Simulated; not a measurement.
# AlFH₄OSi: one molecule under many settings

How do the results and run time of AlFH₄OSi respond when the settings are drawn wide?

Program: an electronic-structure code, Gaussian basis. Level of theory: the settings change from run to run. These are calculated values, not measurements.

## Step 1: The geometry

An earlier PBE0-D4 in a triple-zeta def2 set relaxation fixed the geometry.

SMILES `O[SiH](F)[AlH2]`, 8 atoms, charge 0, spin multiplicity 1.

Atoms are counted from 1 here; the program's logs count them from 0.

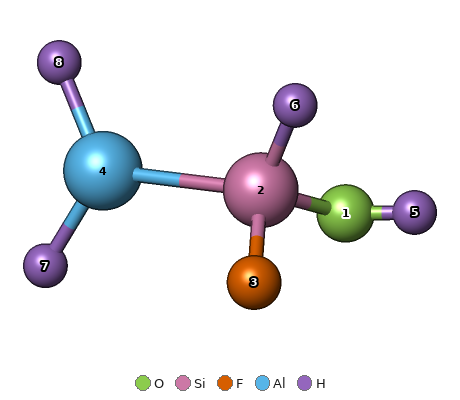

The structure; oxygen green, silicon pink, fluorine orange, aluminium blue, hydrogen purple; atoms are numbered from 1 in the order of the file.

Coordinates:

```mol
AlFH4OSi
  3D, bonds by distance, orders not assigned

  8  7  0  0  0  0  0  0  0  0999 V2000
    0.5196    1.4812   -0.8374 O   0  0
    0.3008    0.5307    0.4882 Si  0  0
    1.7217    0.2379    1.1874 F   0  0
   -0.6996   -1.5559   -0.3782 Al  0  0
    0.7603    2.4011   -0.7093 H   0  0
   -0.4536    1.2981    1.5238 H   0  0
    0.2020   -2.6344   -1.1149 H   0  0
   -2.2588   -1.8159   -0.2154 H   0  0
  1  2  8  0
  2  3  8  0
  2  4  8  0
  1  5  8  0
  2  6  8  0
  4  7  8  0
  4  8  8  0
M  END
```

## Step 2: BLYP/aug-cc-pVDZ

Set apart from the defaults: D4 dispersion, the search for lower states set to light.

The input, in.yaml:

```yaml
crystal:
  periodic: [false, false, false]
  atoms:
    - {symbol: O, position_ang: [0.519572, 1.481222, -0.837371]}
    - {symbol: Si, position_ang: [0.300761, 0.530739, 0.488210]}
    - {symbol: F, position_ang: [1.721685, 0.237866, 1.187411]}
    - {symbol: Al, position_ang: [-0.699596, -1.555882, -0.378170]}
    - {symbol: H, position_ang: [0.760259, 2.401056, -0.709345]}
    - {symbol: H, position_ang: [-0.453610, 1.298143, 1.523812]}
    - {symbol: H, position_ang: [0.202012, -2.634355, -1.114906]}
    - {symbol: H, position_ang: [-2.258785, -1.815890, -0.215442]}
basis:
  gaussian: {orbitals: aug-cc-pVDZ}
hamiltonian: {xc: {name: BLYP}, dispersion: d4}
scf: {lower_state_search: light}
output: {forces: true}
```

Started as:

```console
dft run in.yaml --threads 2 --pin off --events-out ev --progress --plain --max-ram 4352MiB
```

The log of the run:

```text
Functional definition: BLYP
  name "BLYP"
  cite "Becke, Phys. Rev. A 38, 3098 (1988) doi:10.1103/PhysRevA.38.3098"
  cite "Lee, Yang & Parr, Phys. Rev. B 37, 785 (1988) doi:10.1103/PhysRevB.37.785"
  parameter beta = 0.0042
  parameter a = 0.04918
  parameter b = 0.132
  parameter c = 0.2533
  parameter d = 0.349
  exchange = b88_x(beta = beta)
  correlation = lyp_c(a = a, b = b, c = c, d = d)
1268 factors; their error is unknown
mean field evaluation 1: about -19296.0418 eV, gradient 7.2e1 eV
mean field evaluation 2: about -19209.1885 eV, gradient 1.8e2 eV
mean field evaluation 4: about -19304.7730 eV, gradient 1.9e1 eV
mean field evaluation 8: about -19305.3584 eV, gradient 4.2e-2 eV
mean field evaluation 16: about -19305.2978 eV, gradient 2.1e-5 eV
mean field -19305.29784773 eV, -709.4566103031 hartree, gradient 2.7e-5 eV, S^2 0.000000; 0 other end points of the search recorded, 0 dependent functions left out
the calculation of the forces begins
reference -19305.29830987 eV, -709.4566272864 hartree; 24, 24 occupied and 112, 112 virtual orbitals, 1268 factors
Total energy: -19305.61096389 eV, -709.4681171098 hartree
Atom 0 at     0.519572     1.481222    -0.837371 Å, force     0.108363     0.453252    -1.646307 eV/Å
Atom 1 at     0.300761     0.530739     0.488210 Å, force    -2.055480    -0.758749     0.453640 eV/Å
Atom 2 at     1.721685     0.237866     1.187411 Å, force     2.021018    -0.422485     0.985132 eV/Å
Atom 3 at    -0.699596    -1.555882    -0.378170 Å, force    -0.017136    -0.034195    -0.030968 eV/Å
Atom 4 at     0.760259     2.401056    -0.709345 Å, force     0.167862     0.705402     0.047413 eV/Å
Atom 5 at    -0.453610     1.298143     1.523812 Å, force    -0.170257     0.175946     0.236822 eV/Å
Atom 6 at     0.202012    -2.634355    -1.114906 Å, force     0.085306    -0.098169    -0.065932 eV/Å
Atom 7 at    -2.258785    -1.815890    -0.215442 Å, force    -0.139676    -0.021003     0.020200 eV/Å
Dipole moment:    -0.186054     0.183042    -0.009479 e Å
```

Wall time 2.5 s (2 threads of Arm Neoverse V2, shared host); peak memory 0.38 GiB.

Largest force 2.288 eV/Å, dipole 1.25 D.

## Step 3: revPBE/ANO-RCC-VTZP

This run has high accuracy.

in.yaml, as its differences from that of step 2:

```diff
@@ -12,5 +12,5 @@
 basis:
-  gaussian: {orbitals: aug-cc-pVDZ}
-hamiltonian: {xc: {name: BLYP}, dispersion: d4}
-scf: {lower_state_search: light}
+  gaussian: {orbitals: ANO-RCC-VTZP}
+hamiltonian: {xc: {name: revPBE}}
+accuracy: high
 output: {forces: true}
```

Launched as before.

The log of the run:

```text
Functional definition: revPBE
  name "revPBE"
  cite "Zhang & Yang, Phys. Rev. Lett. 80, 890 (1998) doi:10.1103/PhysRevLett.80.890"
  cite "Perdew, Burke & Ernzerhof, Phys. Rev. Lett. 77, 3865 (1996) doi:10.1103/PhysRevLett.77.3865"
  parameter kappa = 1.245
  parameter beta = 0.06672455060314922
  exchange = pbe_x(kappa = kappa, mu = beta*pi^2/3)
  correlation = pbe_c(beta = beta)
3445 factors; integrals over basis functions are off by at most 3.6e-9 eV
mean field evaluation 1: about -19328.5813 eV, gradient 7.0e1 eV
mean field evaluation 2: about -19252.0299 eV, gradient 1.7e2 eV
mean field evaluation 4: about -19336.1192 eV, gradient 1.9e1 eV
mean field evaluation 8: about -19336.6292 eV, gradient 3.3e-1 eV
mean field evaluation 16: about -19336.6295 eV, gradient 3.3e-5 eV
mean field -19336.62946334 eV, -710.6080259397 hartree, gradient 2.1e-8 eV, S^2 0.000000; 0 other end points of the search recorded, 0 dependent functions left out
the calculation of the forces begins
reference -19336.62947130 eV, -710.6080262319 hartree; 24, 24 occupied and 160, 160 virtual orbitals, 3445 factors
Total energy: -19336.62947130 eV, -710.6080262319 hartree
Relativity: scalar
Atom 0 at     0.519572     1.481222    -0.837371 Å, force     0.018424     0.112461    -0.837695 eV/Å
Atom 1 at     0.300761     0.530739     0.488210 Å, force    -0.903411    -0.300886     0.203154 eV/Å
Atom 2 at     1.721685     0.237866     1.187411 Å, force     0.981047    -0.213622     0.501061 eV/Å
Atom 3 at    -0.699596    -1.555882    -0.378170 Å, force    -0.022689    -0.019657    -0.015514 eV/Å
Atom 4 at     0.760259     2.401056    -0.709345 Å, force     0.099455     0.452604     0.049855 eV/Å
Atom 5 at    -0.453610     1.298143     1.523812 Å, force    -0.109949     0.110445     0.154326 eV/Å
Atom 6 at     0.202012    -2.634355    -1.114906 Å, force     0.084258    -0.109480    -0.071221 eV/Å
Atom 7 at    -2.258785    -1.815890    -0.215442 Å, force    -0.147135    -0.031866     0.016034 eV/Å
Dipole moment:    -0.167200     0.194736    -0.011584 e Å
```

It took 2.4 min on 2 threads of Arm Neoverse V2, shared host; peak memory 0.99 GiB.

Largest force 1.122 eV/Å, dipole 1.23 D.

## Step 4: HSE06/6-31++G**

Options: density fitting with cc-pVTZ-jkfit, D3(BJ) dispersion.

in.yaml, as its differences from that of step 3:

```diff
@@ -12,5 +12,4 @@
 basis:
-  gaussian: {orbitals: ANO-RCC-VTZP}
-hamiltonian: {xc: {name: revPBE}}
-accuracy: high
+  gaussian: {orbitals: "6-31++G**", fitting: {mean_field: cc-pVTZ-jkfit}}
+hamiltonian: {xc: {name: HSE06}, dispersion: d3bj}
 output: {forces: true}
```

Launched as before.

The log of the run:

```text
Functional definition: HSE06
  name "HSE06"
  cite "Heyd, Scuseria & Ernzerhof, J. Chem. Phys. 118, 8207 (2003) doi:10.1063/1.1564060"
  cite "Krukau, Vydrov, Izmaylov & Scuseria, J. Chem. Phys. 125, 224106 (2006) doi:10.1063/1.2404663"
  cite "Heyd & Scuseria, J. Chem. Phys. 120, 7274 (2004) doi:10.1063/1.1668634"
  cite "Ernzerhof & Perdew, J. Chem. Phys. 109, 3313 (1998) doi:10.1063/1.476928"
  cite "Perdew, Burke & Ernzerhof, Phys. Rev. Lett. 77, 3865 (1996) doi:10.1103/PhysRevLett.77.3865"
  parent pbe
  parameter a = 0.25
  parameter omega = 0.11/bohr
  # The whole range is PBE's own exchange, as in plane waves. The composition of these papers is wPBEh.
  exchange = pbe_x - a*pbe_x_sr(omega) + a*exact_x_sr(omega)
  correlation = pbe_c
520 factors; integrals over basis functions are off by at most 1.3e-1 eV
520 factors; integrals over basis functions are off by at most 4.0e-7 eV
mean field evaluation 1: about -19287.4754 eV, gradient 5.9e1 eV
mean field evaluation 2: about -19272.3407 eV, gradient 1.1e2 eV
mean field evaluation 4: about -19293.2877 eV, gradient 6.9e0 eV
mean field evaluation 8: about -19293.3631 eV, gradient 3.0e-2 eV
mean field -19293.36305445 eV, -709.0180147400 hartree, gradient 3.1e-5 eV, S^2 0.000000; 0 other end points of the search recorded, 0 dependent functions left out
the calculation of the forces begins
reference -19293.36313986 eV, -709.0180178785 hartree; 24, 24 occupied and 84, 84 virtual orbitals, 520 factors
Total energy: -19293.46391136 eV, -709.0217211630 hartree
Atom 0 at     0.519572     1.481222    -0.837371 Å, force     0.038297     0.257458    -0.443632 eV/Å
Atom 1 at     0.300761     0.530739     0.488210 Å, force    -0.816767    -0.290763     0.089484 eV/Å
Atom 2 at     1.721685     0.237866     1.187411 Å, force     0.733714    -0.136475     0.374858 eV/Å
Atom 3 at    -0.699596    -1.555882    -0.378170 Å, force     0.025859     0.052102     0.006547 eV/Å
Atom 4 at     0.760259     2.401056    -0.709345 Å, force     0.038438     0.128682    -0.030051 eV/Å
Atom 5 at    -0.453610     1.298143     1.523812 Å, force     0.000857     0.027875     0.013564 eV/Å
Atom 6 at     0.202012    -2.634355    -1.114906 Å, force     0.037381    -0.036787    -0.023212 eV/Å
Atom 7 at    -2.258785    -1.815890    -0.215442 Å, force    -0.057780    -0.002092     0.012442 eV/Å
Dipole moment:    -0.210081     0.207732     0.015303 e Å
```

It took 1.7 s on 2 threads of Arm Neoverse V2, shared host; peak memory 0.38 GiB.

Largest force 0.872 eV/Å, dipole 1.42 D.

## Step 5: B3LYP/x2c-TZVPPall

Set apart from the defaults: multiplicity 3, atoms shaken by 0.08 Å, D3(BJ) with three-body dispersion.

The input, in.yaml:

```yaml
crystal:
  periodic: [false, false, false]
  atoms:
    - {symbol: O, position_ang: [0.439550, 1.458902, -0.909429]}
    - {symbol: Si, position_ang: [0.298470, 0.447784, 0.483937]}
    - {symbol: F, position_ang: [1.526950, 0.316251, 1.197352]}
    - {symbol: Al, position_ang: [-0.613146, -1.491660, -0.462956]}
    - {symbol: H, position_ang: [0.643144, 2.449610, -0.777382]}
    - {symbol: H, position_ang: [-0.366052, 1.264625, 1.405104]}
    - {symbol: H, position_ang: [0.156032, -2.808301, -1.161024]}
    - {symbol: H, position_ang: [-2.095732, -1.872169, -0.217237]}
basis:
  gaussian: {orbitals: x2c-TZVPPall}
magnetization: {spin_polarized: true, initial_magnetization: 2}
hamiltonian: {xc: {name: B3LYP}, dispersion: d3bjatm}
```

Launched as before.

The log of the run:

```text
Functional definition: B3LYP
  name "B3LYP"
  cite "Stephens, Devlin, Chabalowski & Frisch, J. Phys. Chem. 98, 11623 (1994) doi:10.1021/j100096a001"
  cite "Becke, Phys. Rev. A 38, 3098 (1988) doi:10.1103/PhysRevA.38.3098"
  cite "Lee, Yang & Parr, Phys. Rev. B 37, 785 (1988) doi:10.1103/PhysRevB.37.785"
  cite "Vosko, Wilk & Nusair, Can. J. Phys. 58, 1200 (1980) doi:10.1139/p80-159"
  parameter a0 = 0.2
  parameter ax = 0.72
  parameter ac = 0.81
  exchange = (1 - a0 - ax)*slater_x + ax*b88_x + a0*exact_x
  correlation = (1 - ac)*vwn_rpa_c + ac*lyp_c
1131 factors; their error is unknown
mean field evaluation 1: about -19330.7856 eV, gradient 4.5e1 eV
mean field evaluation 2: about -19296.5142 eV, gradient 9.6e1 eV
mean field evaluation 4: about -19337.1129 eV, gradient 7.4e0 eV
mean field evaluation 8: about -19337.2850 eV, gradient 1.5e-1 eV
mean field evaluation 16: about -19337.3186 eV, gradient 4.6e-3 eV
mean field evaluation 32: about -19337.2260 eV, gradient 2.8e0 eV
mean field -19337.31861998 eV, -710.6333519791 hartree, gradient 1.7e-5 eV, S^2 2.003740; 5 other end points of the search recorded, 0 dependent functions left out
reference -19337.31890041 eV, -710.6333622846 hartree; 25, 23 occupied and 177, 179 virtual orbitals, 1131 factors
Total energy: -19337.57255506 eV, -710.6426839209 hartree
Relativity: scalar
```

Wall time 9.5 s (2 threads of Arm Neoverse V2, shared host); peak memory 0.56 GiB.

⟨S²⟩ 2.004.

## Step 6: MP2/cc-pVTZ-DK

Set apart from the defaults: high accuracy.

The input, in.yaml:

```yaml
crystal:
  periodic: [false, false, false]
  atoms:
    - {symbol: O, position_ang: [0.519572, 1.481222, -0.837371]}
    - {symbol: Si, position_ang: [0.300761, 0.530739, 0.488210]}
    - {symbol: F, position_ang: [1.721685, 0.237866, 1.187411]}
    - {symbol: Al, position_ang: [-0.699596, -1.555882, -0.378170]}
    - {symbol: H, position_ang: [0.760259, 2.401056, -0.709345]}
    - {symbol: H, position_ang: [-0.453610, 1.298143, 1.523812]}
    - {symbol: H, position_ang: [0.202012, -2.634355, -1.114906]}
    - {symbol: H, position_ang: [-2.258785, -1.815890, -0.215442]}
basis:
  gaussian: {orbitals: cc-pVTZ-DK}
hamiltonian: {xc: {name: HF}}
correlation: {method: mp2}
accuracy: high
output: {forces: true}
```

Launched as before.

The log of the run:

```text
Functional definition: HF
  name "HF"
  cite "Fock, Z. Phys. 61, 126 (1930) doi:10.1007/BF01340294"
  parent pbe
  exchange = exact_x
  correlation = 0
3183 factors; integrals over basis functions are off by at most 3.7e-9 eV
mean field evaluation 1: about -19284.9733 eV, gradient 4.2e1 eV
mean field evaluation 2: about -19285.1779 eV, gradient 4.2e1 eV
mean field evaluation 4: about -19288.6265 eV, gradient 2.7e0 eV
mean field evaluation 8: about -19288.6742 eV, gradient 2.1e-1 eV
mean field evaluation 16: about -19288.6743 eV, gradient 2.8e-8 eV
mean field -19288.67430267 eV, -708.8457062900 hartree, gradient 2.8e-8 eV, S^2 0.000000; 0 other end points of the search recorded, 0 dependent functions left out
12 core orbitals not correlated: weight in the atoms' cores, before any rotation towards them, 1.000 or more for the frozen orbitals, at most 0.000 for the correlated occupied ones
reference -19288.67430267 eV, -708.8457062900 hartree; 12, 12 occupied and 160, 160 virtual orbitals, 3183 factors
second order -18.77431143 eV of doubles, -0.00000000 eV of singles
the calculation of the forces begins
Total energy: -19307.44861410 eV, -709.5356495094 hartree
Relativity: scalar
Atom 0 at     0.519572     1.481222    -0.837371 Å, force     0.018229     0.170528    -0.365139 eV/Å
Atom 1 at     0.300761     0.530739     0.488210 Å, force    -0.375568     0.022372     0.282840 eV/Å
Atom 2 at     1.721685     0.237866     1.187411 Å, force     0.306681    -0.074047     0.156685 eV/Å
Atom 3 at    -0.699596    -1.555882    -0.378170 Å, force    -0.061875    -0.106428    -0.037788 eV/Å
Atom 4 at     0.760259     2.401056    -0.709345 Å, force     0.011180     0.007709     0.045374 eV/Å
Atom 5 at    -0.453610     1.298143     1.523812 Å, force     0.063309    -0.099143    -0.109867 eV/Å
Atom 6 at     0.202012    -2.634355    -1.114906 Å, force    -0.063558     0.070785     0.046155 eV/Å
Atom 7 at    -2.258785    -1.815890    -0.215442 Å, force     0.101603     0.008225    -0.018259 eV/Å
Dipole moment:    -0.165028     0.207823    -0.012810 e Å
```

Wall time 21 s (2 threads of Arm Neoverse V2, shared host); peak memory 0.87 GiB.

Largest force 0.471 eV/Å, dipole 1.28 D.

(Part 1 of 2 ends here.)
